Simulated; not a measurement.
## Mg3Zr (space group Pm-3m, No. 221): the states at the Fermi level

The calculation's input:

```yaml
crystal:
  lattice:
    - [4.44220523, 0.0, 0.0]
    - [0.0, 4.44220523, 0.0]
    - [0.0, 0.0, 4.44220523]
  atoms:
    - { symbol: Mg, position: [0.5, 0.5, 0.0] }
    - { symbol: Mg, position: [0.5, 0.0, 0.5] }
    - { symbol: Mg, position: [0.0, 0.5, 0.5] }
    - { symbol: Zr, position: [0.0, 0.0, 0.0] }
basis:
  ecutwfc: 420
kpoints:
  mp_grid: { grid: [10, 10, 10] }
hamiltonian:
  xc: pbesol
scf:
  occupations: { method: gaussian, width: 0.05 }
output:
  forces: true
  eigenvalues: true
  eigenstates:
    nscf_kmesh: { grid: [26, 26, 26] }
    top_band: c6
    de_dk: true
    localisation: true
  stress: true
checkpoint:
  write: ck
  compress: false
  write_wavefunctions: false
  write_every: 100000
```

Run with:

```sh
dft run input.yaml --threads 1 --pin off --max-ram 3072MiB --backend cpu --events-out ev --progress --plain --runs-dir out
```

Level of theory: DFT PBEsol, scalar-relativistic, plane waves, PAW; levels and slopes on a dense k mesh at the converged density. No spin polarisation. k mesh for the levels: 26×26×26. Unrelaxed database geometry. The cell comes from a database of computed structures, not from a measurement.

Part 1: The sheets

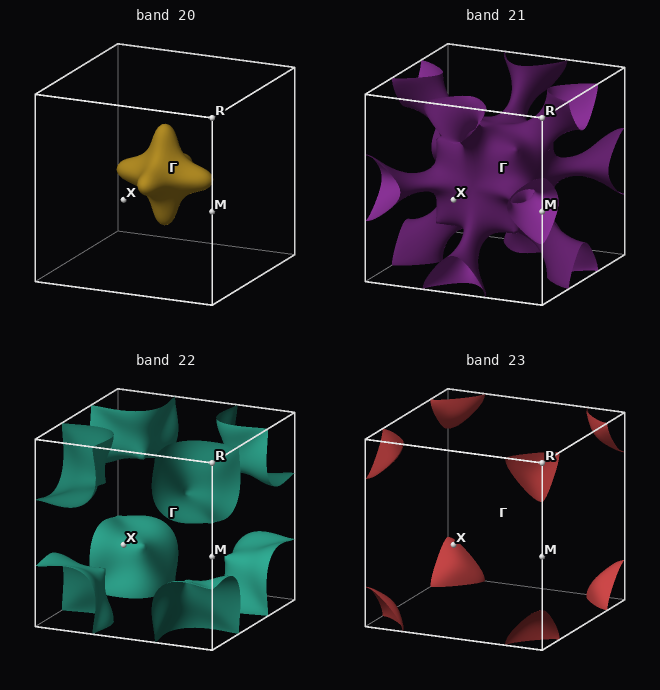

The figure shows the computed Fermi surface of this crystal. Each panel holds one band. The brighter face of a sheet looks towards empty states.

> What does each sheet look like, and where are the electron and hole pockets?

Four bands cross the Fermi level; this is a three-dimensional metal.

Band 20: one hole pocket centred at Γ (2.3 % of the zone).
Band 21: an open hole network that joins neighbouring zones in all directions (24 % of the zone).
Band 22: one electron pocket centred at R (23 % of the zone).
Band 23: one electron pocket centred at R (3.0 % of the zone).
A pocket cut by a face of the zone is counted once with the part on the opposite face.

> What does the calculation give for N(E_F) and the Drude plasma frequency?

The density of states at the Fermi level is 4.0 states/eV per primitive cell. The intraband plasma frequency is 3.9 eV in all directions.

Part 2: Cuts and bands

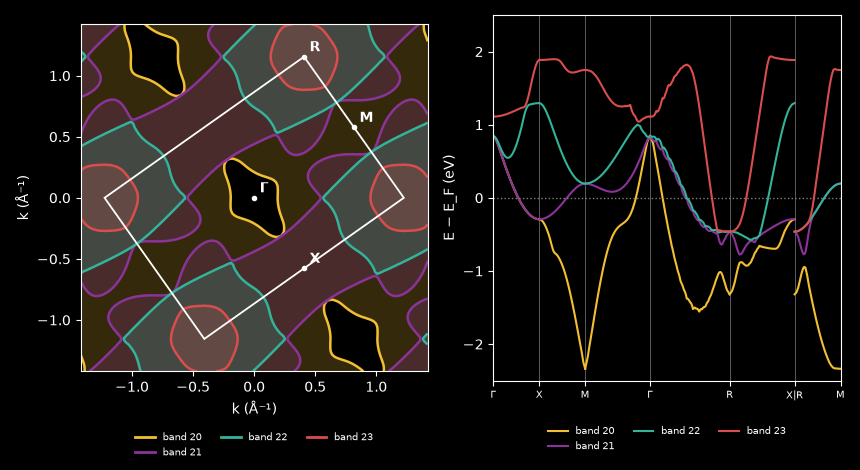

This crystal: cut through the Fermi surface in the plane through Γ, R and M, filled states shaded, and the bands that cross the Fermi level.

> For each band, read its level at the labelled points (eV from the Fermi level).

```tsv
band	Γ	R	M	X
band 20	+0.85	−1.32	−2.34	−0.29
band 21	+0.85	−0.46	+0.20	−0.29
band 22	+0.85	−0.46	+0.20	+1.29
band 23	+1.11	−0.46	+1.75	+1.88
```

Negative values are filled states.

Part 3: Weight on the atoms

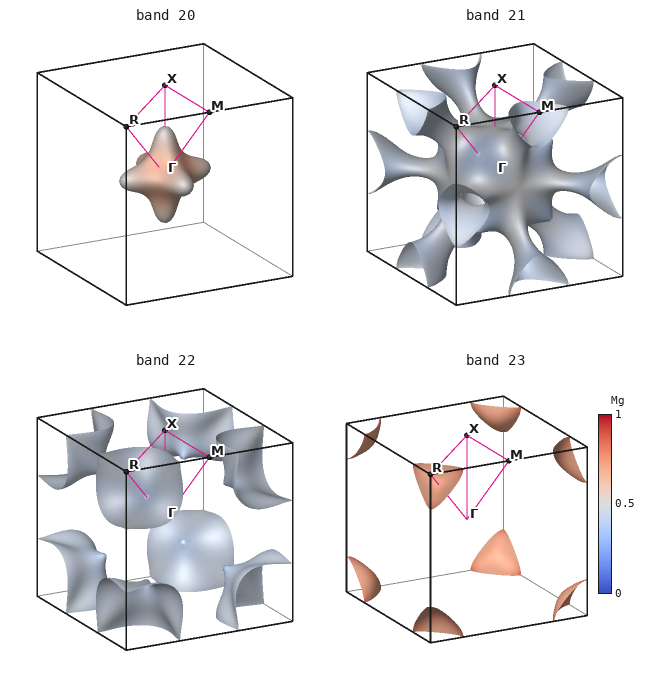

Fermi surface of this crystal, coloured by the weight of the states on Mg (Voronoi cells).

> How much Mg character do the sheets have, and what else?

Band 20: Mg (58 %) and Zr (42 %). Band 21: Zr (54 %) and Mg (46 %). Band 22: Zr (55 %) and Mg (45 %). Band 23: Mg (71 %) and Zr (29 %).

Spin-orbit coupling is left out; with Zr it can split, shift or remove sheets. Necks and pockets thinner than about two mesh steps aren't resolved, so separate pockets may in truth be joined.

The run (self-consistency and the dense mesh) took 55 s on 1 thread of Arm Neoverse V1 (shared host), peak memory 0.79 GiB.
